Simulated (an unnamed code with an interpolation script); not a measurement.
# Density of states of TiO₂: LDA and G₀W₀

Anatase (TiO₂), tetragonal, space group I4₁/amd (No. 141), with a = 3.784 Å and c = 9.515 Å. LDA levels and G₀W₀ quasiparticle levels, both computed with an electronic-structure code and interpolated to a dense mesh through Wannier functions; each level is drawn as a Gaussian (σ = 0.21 eV), and only the bands next to the gap are shown, the empty ones as far up as the interpolation can be trusted.

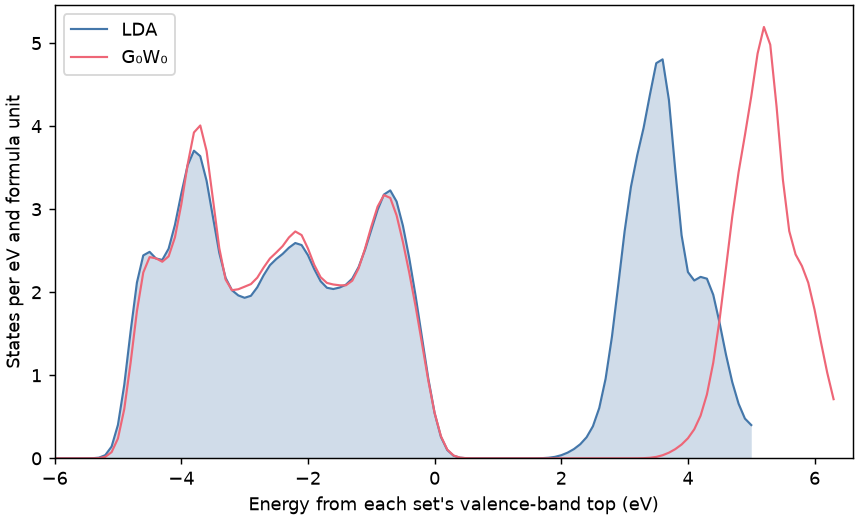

The quasiparticle correction widens the gap from 2.02 to 3.63 eV. The filled bands in the plot are 4.80 eV wide in LDA and 4.78 eV in G₀W₀. Basis and mesh are finite, so the G₀W₀ gap isn't fully converged. It also depends on the LDA levels that it starts from.

Wall times in the study that this comes from, which may hold more runs than are used here (LDA, TiO2, 6 atoms, k-mesh 6×6×6, cutoff 420 eV), all on 1 × NVIDIA H100 80GB HBM3 (shared by up to 6 runs) with 3 threads of AMD EPYC 7R13 (Zen 3), shared host:

| run | empty bands | screening cutoff | frequencies | wall time |
| --- | --- | --- | --- | --- |
| SCF and Wannier overlaps | – | – | – | 37 s |
| G0W0 | 313 | 160 eV | contour deformation | 3.4 min |
